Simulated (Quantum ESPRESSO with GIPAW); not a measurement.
# Li₁₄P₂N₆O₃: ³¹P shift tensor and powder pattern

Li₁₄P₂N₆O₃ in the trigonal space group P3̄. GIPAW with PBEsol, as programmed for Quantum ESPRESSO, gave the shielding tensors, with the atoms as given. The plot shows what the P site would give in a powder that doesn't spin, from the shielding tensor alone; couplings to other nuclei are left out, and 2.7 ppm of broadening is added. No reference line is used, so all values count from the isotropic shift.

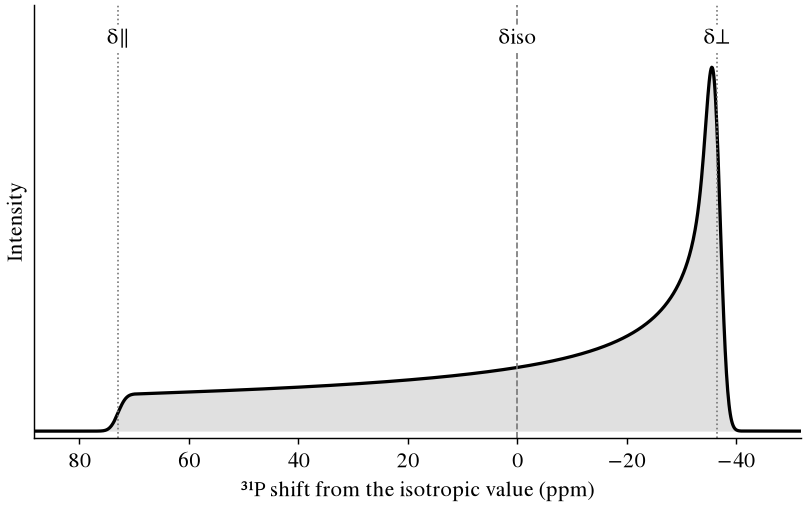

Each P atom has one O and three N at 1.63 to 1.78 Å. Two of the three principal shifts coincide, so the pattern has one high edge at δ⊥ = −36.5 ppm, where the field lies across the unique axis, and runs out at δ∥ = 72.9 ppm, where it lies along it. Far more crystallites have the axis across the field than along it, which is why the edge at δ⊥ is the high one. The span is 109.4 ppm. Fast spinning at the magic angle would gather all this into one line at zero, the mean of the three.

Values given without a source come from calculations.

Wall times in the study that this comes from, which may hold more runs than are used here (PBEsol, Li14P2N6O3, 25 atoms, k-mesh 3×3×2, cutoff 55 Ry), all on 4 MPI ranks of Arm Neoverse V1, shared host:

| program | run | wall time |
| --- | --- | --- |
| Quantum ESPRESSO's pw.x | SCF | 1.7 min |
| Quantum ESPRESSO's gipaw.x | NMR shieldings | 31 min |

Each time is that of one step. Some steps read the files of earlier runs, which need not all be listed here.

[This study's Quantum ESPRESSO runs used a patched development version (8.0dev).]
